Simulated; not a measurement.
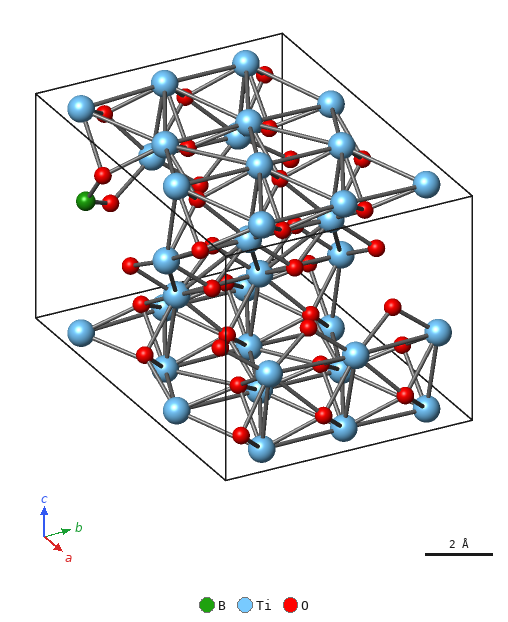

**Figure 1.** The input geometry (ball-and-stick view of the cell of the calculation, seen at an oblique angle). An atom can appear more than once, as a periodic image.

**Run report: Ti$_{23}$BO$_{36}$, single-point calculation (part 1 of 2)**

- system: Ti$_{23}$BO$_{36}$ (defect cell, 60 atoms in the cell)
- method: DFT PBE, scalar-relativistic, plane waves, PAW, spin-polarised

The structure derives from a Materials Project entry.

The program's output
```
Warning: the band count 270 (scf.n_extra_bands) hosts the net moment |M| = 0.6600 μB (N_el = 495) but caps the reachable moment at 2·n_bands − N_el = 45.0000 μB, below the 309 bands that the automatic rule leaves for it — a moment growing past the seed, or the majority channel's smearing tail, pins there with fewer empty majority states than that count leaves; raise or omit scf.n_extra_bands unless the cap is intended
Warning: checkpoint.read: spin seed differs: saved f4f0f204adb6…, current ea13819bbb4e…; the loaded state replaces the seed-built initial guess (but the starting_ns of a DFT+U solve that opens without the state's occupation matrices), so the run may converge into the producing seed's basin, or, where the symmetry group that follows from this deck's starting moments and starting_ns does not hold the saved magnetisation, lose that magnetisation at its first build. Where atoms have moved since the state was saved, this difference can also decide whether moments are moved with them. A self-consistent run of this deck without the state starts from its starting moments and, under a DFT+U term, its starting_ns
scf.n_extra_bands = 22 over 248 filled bands (N_el = 495.0): the run solves 270 bands
Engine: dft, aarch64-unknown-linux-gnu
Pseudopotentials: kind: paw
Pseudopotential: B, paw, valence charge 3, recommended cutoff 420 eV (normal), B.paw
Pseudopotential: Ti, paw, valence charge 12, recommended cutoff 420 eV (normal), Ti.paw
Pseudopotential: O, paw, valence charge 6, recommended cutoff 420 eV (normal), O.paw
Functional definition: PBE
  parameter kappa = 0.804
  parameter beta = 0.06672455060314922
  exchange = pbe_x(kappa = kappa, mu = beta*pi^2/3)
  correlation = pbe_c(beta = beta)
Crystal: 60 atoms, lattice volume = 660.284 Å³
Basis set: ecut = 420 eV, 12917 PW (Γ), exchange–correlation on 144×128×100 points (8 copies of the dense FFT grid, shifted against one another)
Bands: 270, of which v1, the nominal top of the filled ones, is band 248 counted from 1 (247 counted from 0)
Symmetry: 1 space group operations
Space group: P1 (ITA 1), of the structure as read, at distance tolerance 8.7e-5 Å
Magnetic group: BNS 1.1 (UNI 1), of the structure as read, at distance tolerance 8.7e-5 Å
k-points: 2
Non-local potential: B, projectors of the file, l = 0: 2, l = 1: 2, l = 2: 1
Non-local potential: Ti, projectors of the file, l = 0: 3, l = 1: 2, l = 2: 3, l = 3: 1
Non-local potential: O, projectors of the file, l = 0: 2, l = 1: 2, l = 2: 1
PAW form: soft (Blöchl's): semilocal exchange-correlation on the pseudo side does not see the compensation charge
PAW one-centre angular grid: B, 110 points (default); XC on 64 Gauss nodes
PAW one-centre angular grid: Ti, 590 points (default); XC on 64 Gauss nodes
PAW one-centre angular grid: O, 110 points (default); XC on 64 Gauss nodes
Initial density: read from a saved state, or passed on in memory by an earlier SCF of this step, an earlier step, the calling program or the single point that the run made first
Stability of the state it starts from, as read at its close in the collinear treatment: not read negative (Ritz values of 1 − χ₀K, real part plus size of imaginary part, from 0.22 to 0.24, by its mixing steps under no symmetry); its run was given moments
Starting moments: Σ|m| = 1.04 μB on 24 of 60 sites; this step starts from the density that it was given
Initial wavefunctions: pseudopotential atomic-orbital guess
Functional: x = pbe(κ = 0.804, μ = 0.2195149727645171), c = pbe(β = 0.06672455060314922)
iter 1 solved again at ethr=1.56e-7 eV; its pass at ethr=3.10e-3 eV (dr2=7.72e-4 eV) is discarded
SCF iter   1: F=—  HF=-78153.596899 eV  |F-HF|=—  |Δ(HF+E_count)|=         —  Δρ=1.62e-6 (↑1.21e-6 ↓1.62e-6)  dr2=8.63e-8  dr2_m=2.06e-9  M=0.989 μB ∫|m|=1.870 μB  β_m=0.30  ethr=1.56e-7  ⟨swp⟩=6.8  Hψ=7699  notcnv=0
eigensolver tolerance schedule: the retry pair's looser diagonalisation over-reported the residual by 8953.48 of it (diagonalisation noise at 0.82 of the residual, at the tolerance the schedule requests for it); recorded, not acted on — ethr = c·dr2/N_el stays at c = 1.0e-1
preconditioner: auto → Resta (q_TF=auto, 2.600 Å⁻¹)  ε∞=8.6  [insulator: Δε(μ)=0.165 eV  Ē_g=9.265 eV  σ=0.050 eV  W_gap=0.98  n_scr=190 (ndim 8)  ℏωp=25.5 eV  f_vac=0.074  D(μ)=1.11/eV (n_scr^D=0)  ε∞_Penn≈8.6]
spin=Collinear: Resta preconditioning applied to the charge; magnetization (m = ρ↑ − ρ↓) channel mixes plain (no charge-response kernel on spin).
SCF iter   2: F=—  HF=-78153.597913 eV  |F-HF|=—  |Δ(HF+E_count)|=   1.01e-3  Δρ=1.40e-6 (↑1.40e-6 ↓1.27e-6)  dr2=1.12e-7  dr2_m=3.54e-10  M=0.989 μB ∫|m|=1.870 μB  β_m=0.30  ethr=1.74e-11  ⟨swp⟩=5.0  Hψ=3025  notcnv=0
SCF iter   3: F=-78153.597913 eV  HF=-78153.597913 eV  |F-HF|=6.11e-9  |Δ(HF+E_count)|=   6.27e-9  Δρ=4.59e-7 (↑4.59e-7 ↓3.91e-7)  dr2=6.89e-9  dr2_m=2.62e-10  M=0.989 μB ∫|m|=1.870 μB  ethr=1.74e-11  ⟨swp⟩=1.0  Hψ=2220  notcnv=0
SCF 1 converged in 3 iterations: F = -78153.597913 eV  dr2 = 6.89e-9
  greatest PAW one-centre occupation: 0.999 electrons in one spin orbital (limit 2), on the Ti atom at site 22 (counted from 0), in its partial waves of l = 0
NSCF: frozen V_eff on 2 k-points
SCF converged after 3 iterations
Magnetization: 0.9893 μB (247.9947 up, 247.0053 down)
Absolute magnetization: 1.9213 μB (∫|ρ↑−ρ↓|, with the PAW one-centre terms)
Spin contamination: 0.1274 ħ² per cell (⟨S²⟩ above its minimum at these occupations)
Per-site moments (μB) at R_I (Å): [(0.0015714889820092309, 0.5729226775691192), (-0.0003289879902088121, 0.8121076587250546), (-0.00031746110585449715, 0.8121867080205085), (0.04374753345965178, 0.7895630904604147), (0.006372678444415885, 0.7952993418840331), (0.006361114796848291, 0.7952354747345329), (0.18538203382093915, 0.8463844890341299), (0.013902672441841872, 0.8362783152073976), (0.014107763649976299, 0.8361818115616869), (0.08938002181423152, 0.8420274927393112), (0.02013556435655372, 0.8269238931765559), (0.0202550878296785, 0.8269073998180936), (0.16374833585546658, 0.8312945995243642), (-0.06197098816383269, 0.8329681988123825), (0.16386272068375887, 0.8312834988716103), (0.0421048747237879, 0.8275905037476313), (-0.0331717249973131, 0.8414270337054333), (0.04226290596158532, 0.8277668713963005), (-0.039233041352792354, 0.7943122977619484), (0.0026722813536523954, 0.7925864913613503), (-0.039164069087987585, 0.7942282069778085), (-0.012408136472484677, 0.7467544401569074), (-0.0012096351618618923, 0.7984359585695915), (-0.012416017049689651, 0.7465500570014173), (0.001470963819099721, 0.8275905037476313), (0.0063019965070056074, 0.8705077268000158), (0.0014674803287073777, 0.8277668713963005), (0.009242884900092665, 0.8661486424588757), (0.002591621107340406, 0.8666765220304995), (0.009240645924635941, 0.8661431884976786), (-0.0003932519440942739, 0.5729291896024499), (-0.00020554868786722442, 0.8174224277569969), (-0.0003938269787609064, 0.5729226775691192), (-0.002060693463310854, 0.7895630904604147), (-0.00013996155148946363, 0.7959415590738973), (-0.002054162109633697, 0.7895689315534026), (0.0009159479128208791, 0.5925039773175986), (-0.0002529466350424364, 0.8121076587250546), (-0.00025382952416307125, 0.8121867080205085), (-0.001617211960091996, 0.8258017583522944), (0.00014954180934812001, 0.8230582992145165), (0.00015315530241521397, 0.8230657869011812), (0.0013985289141695643, 0.8217293904125033), (-0.0029329162947276306, 0.816705073972035), (0.0013849156564227306, 0.8216609631729621), (-0.0005133156874495779, 0.8232076229473808), (-0.0022025304077899475, 0.8383008679165692), (-0.0005067017994438511, 0.8232648100330587), (0.004659556142573372, 0.797917758120432), (0.00011228406435857923, 0.7925864913613503), (0.00011287799837189808, 0.792635329544345), (0.0016349077529461938, 0.7465500570014173), (-0.00030115569678034967, 0.7891591637361417), (-0.0003005332135304178, 0.7891853189717352), (0.00131156923879511, 0.8705356197861269), (0.0054270738517427095, 0.8633778981142667), (0.0054326117353205245, 0.8634728300672956), (0.003698036179219846, 0.8862332315827195), (0.002781665971000363, 0.8533945930737319), (0.0027874625574711254, 0.8531643286896745)]
Free energy (F): -78153.597913 eV
Harris-Foulkes:  -78153.597913 eV  (|F-HF|=6.11e-9)
Internal energy: -78153.596519 eV  (E = F + TS)
E sigma→0 (E₀):  -78153.597216 eV
Entropy (-TS):   -0.001394 eV (-0.023 meV/atom)
Fermi energy:    11.965795 eV
--- Per-component energies (eV) ---
  E_band       = -4217.963303
  E_kinetic    = 12663.453965
  E_local      = -36450.512055  (includes V_loc(G=0)·N_el)
  E_nonlocal   = 1885.019311
  E_hartree    = 14570.097538
  E_xc         = -4955.514031
  E_vxc        = -6267.411132  (∫ρ·V_xc dr)
  E_paw        = -29847.824256  (= ΣΔE_a)
  E_vpaw       = -5188.799263  (= ΣTr[D̂ρ^β])
  E_aug_tail   = 0.090664  (compensation charges beyond the density's cutoff)
  E_ewald      = -36018.407653
  E_smearing   = -0.001394  (= −TS)
  E_closure    = 0.000000  (closes the sum)
  Σ components = -78153.597913   (vs F -78153.597913, Δ=0.00e0)
--- Forces (eV/Å), atoms counted from 1 ---
  atom   1  B      0.00978812     0.00045148    -0.02617740
  atom   2  Ti     0.00072845     0.00158204    -0.00053098
  atom   3  Ti     0.00735885    -0.00140202     0.00138487
  atom   4  Ti     0.00371750    -0.00090986    -0.01187541
  atom   5  Ti     0.00609258     0.00397928    -0.00211515
  atom   6  Ti     0.00504700    -0.00299725    -0.00023746
  atom   7  Ti    -0.00168958    -0.00063160     0.00523278
  atom   8  Ti     0.00749625    -0.00598939    -0.00943170
  atom   9  Ti     0.01005052     0.00787172    -0.01092117
  atom  10  Ti     0.00463592    -0.00088813     0.01148297
  atom  11  Ti    -0.00213450    -0.00071437     0.00018947
  atom  12  Ti    -0.00305509    -0.00003370    -0.00046744
  atom  13  Ti    -0.01413175    -0.00087357    -0.00049459
  atom  14  Ti    -0.00796592    -0.00030338     0.00031129
  atom  15  Ti    -0.01687187     0.00548276    -0.00357860
  atom  16  Ti    -0.00653599    -0.00010035    -0.00198331
  atom  17  Ti     0.00339614     0.00011416    -0.00077583
  atom  18  Ti    -0.00441281     0.00043372     0.00115847
  atom  19  Ti    -0.00235130     0.00103398    -0.00255437
  atom  20  Ti    -0.00140882     0.00094876     0.00469351
  atom  21  Ti     0.00018120    -0.00147287    -0.00394563
  atom  22  Ti     0.01879464    -0.00729424     0.01844672
  atom  23  Ti     0.00543043    -0.00127987     0.00099568
  atom  24  Ti     0.01899466     0.00599625     0.01437869
  atom  25  O      0.00866734    -0.00462780    -0.00763448
  atom  26  O      0.00189004     0.00086997    -0.00213879
  atom  27  O      0.00471000     0.00952132    -0.00420566
  atom  28  O      0.00090975    -0.00720307     0.00227359
  atom  29  O      0.00386670     0.00076365     0.00343980
  atom  30  O      0.00128417     0.00764550     0.00026404
  atom  31  O     -0.01864685     0.00585197    -0.00377168
  atom  32  O     -0.00554156     0.00163855     0.00353504
  atom  33  O     -0.02196586    -0.00942923    -0.00076144
  atom  34  O      0.00235408     0.00360513     0.00789578
  atom  35  O      0.00221922    -0.00078313    -0.00245621
  atom  36  O      0.00270268    -0.00427748     0.00732586
  atom  37  O      0.00711085    -0.00541428     0.01736132
  atom  38  O     -0.00084461    -0.00045493     0.00047355
  atom  39  O     -0.00337958     0.00055935     0.00199501
  atom  40  O     -0.00198087     0.00050759     0.00108813
  atom  41  O      0.00246276    -0.00339046    -0.00218244
  atom  42  O      0.00162384     0.00303818    -0.00359509
  atom  43  O     -0.00364769    -0.00149896     0.00088451
  atom  44  O     -0.00052646    -0.00109129    -0.00123691
  atom  45  O     -0.00377827     0.00257496     0.00025116
  atom  46  O     -0.00049737    -0.00285084    -0.00475277
  atom  47  O      0.00298341    -0.00046089    -0.00098783
  atom  48  O     -0.00188769     0.00289270    -0.00560112
  atom  49  O     -0.00352656    -0.00024263    -0.00109742
  atom  50  O      0.00073773     0.00199730    -0.00433058
  atom  51  O      0.00020455    -0.00126388    -0.00416683
  atom  52  O     -0.00661764    -0.00021330     0.00235804
  atom  53  O     -0.00071343    -0.00499986     0.00115646
  atom  54  O     -0.00346259     0.00431407     0.00028386
  atom  55  O     -0.00168613     0.00049770    -0.00582847
  atom  56  O     -0.00378709     0.00129389     0.00089793
  atom  57  O     -0.00275933    -0.00055197     0.00187172
  atom  58  O     -0.00236156    -0.00199387     0.00330415
  atom  59  O      0.00278467    -0.00839728     0.00582981
  atom  60  O     -0.00006931     0.00856849     0.00909156
  max |Σ_I F_I| component: 1.90e-5 eV/Å
--- Band table (eV) ---
  k-point 0 ↑: bands = ["-46.5179", "-46.5080", "-46.4933", "-46.4856", "-46.4799", "-46.4630", "-46.4591", "-46.4331", "-46.4327", "-46.3283", ... 60 levels left out ..., "-22.3820", "-22.3572", "-22.3334", "-22.3274", "-22.3225", "-22.2950", "-22.2935", "-22.2735", "-22.2503", "-22.2087", "-22.1990", "-22.1197", "-22.0776", "-22.0691", "-22.0482", "-22.0422", "-22.0402", "-22.0322", "-22.0124", "-22.0022", "-21.9937", "-21.9532", "-9.8294", "-8.8723", "-8.6625", "-8.4209", "-8.3600", "-8.3417", "-8.2439",
      "-8.2166", "-8.1203", "-8.1075", "-8.0777", "-8.0362", "-8.0290", "-7.9742", "-7.9559", "-7.9162", "-7.8964", "-7.8899", "-7.8702", "-7.8244", "-7.8117", "-7.7761", "-7.7578", "-7.6845", "-7.4913", "-7.4734", "-7.4666", "-7.3450", "-7.3418", "-7.3078", "-7.2604", "-7.2073", "-7.1969", "-7.1655", "-6.9961", "-6.6770", "2.4190", "3.5547", "3.7258", "4.0688", "4.1506", "4.2880", "4.3448", "4.4048", "4.4148", "4.4986", "4.5518",
      "4.6103", "4.6384", "4.6997", "4.7178", "4.7376", "4.8088", "4.8140", "4.8286", "4.8503", "4.8902", "4.9588", "4.9814", "5.0437", "5.0452", "5.0618", "5.1172", "5.2110", "5.2672", "5.3022", "5.3372", "5.3479", "5.4125", "5.4135", "5.4671", "5.4783", "5.5220", "5.6079", "5.6100", "5.6423", "5.6641", "5.6738", "5.7112", "5.7270", "5.7345", "5.8297", "5.8303", "5.8806", "5.9514", "5.9552", "6.0303",
      "6.0426", "6.1537", "6.1563", "6.1784", "6.2193", "6.2426", "6.3330", "6.3658", "6.3870", "6.4766", "6.5066", "6.5452", "6.5510", "6.5526", "6.6499", "6.6746", "6.6787", "6.7286", "6.7488", "6.7497", "6.7820", "6.8470", "6.8614", "6.9222", "6.9316", "6.9705", "7.0131", "7.0250", "7.0294", "7.0790", "7.0976", "7.1538", "7.1772", "7.1902", "7.2022", "7.2439", "7.2637", "7.3000", "7.3038", "7.3470",
      "7.3558", "7.4232", "7.4402", "7.4665", "7.5200", "7.5354", "7.6400", "7.6527", "7.6909", "7.9271", "7.9770", "8.0077", "8.0100", "8.0435", "8.1172", "8.1793", "8.3926", "11.0093", "11.2037", "11.2216", "11.2354", "11.2751", "11.3097", "11.4410", "11.5054", "11.6807", "11.7272", "11.8231", "11.8820", "12.1445", "12.2088", "12.2101", "12.2693", "12.3073", "12.3516", "12.4172", "12.4239", "12.4908", "12.5321", "12.5341",
      "12.6061", "12.6233", "12.6236", "12.6460", "12.6824", "12.6832", "12.7463", "12.7579", "12.7828", "12.8535", "12.8885"]
```

Cost: the run behind this (60 atoms in its input, 3 SCF iterations) took 90 s of wall time on 8 threads of Arm Neoverse N1, with a peak memory of 4.6 GiB. Launch command: `dft run input.yaml --threads 8 --pin off --max-ram 16384MiB --backend cpu --events-out ev --progress --plain --runs-dir out`. The machine was shared, and the program was a development build.
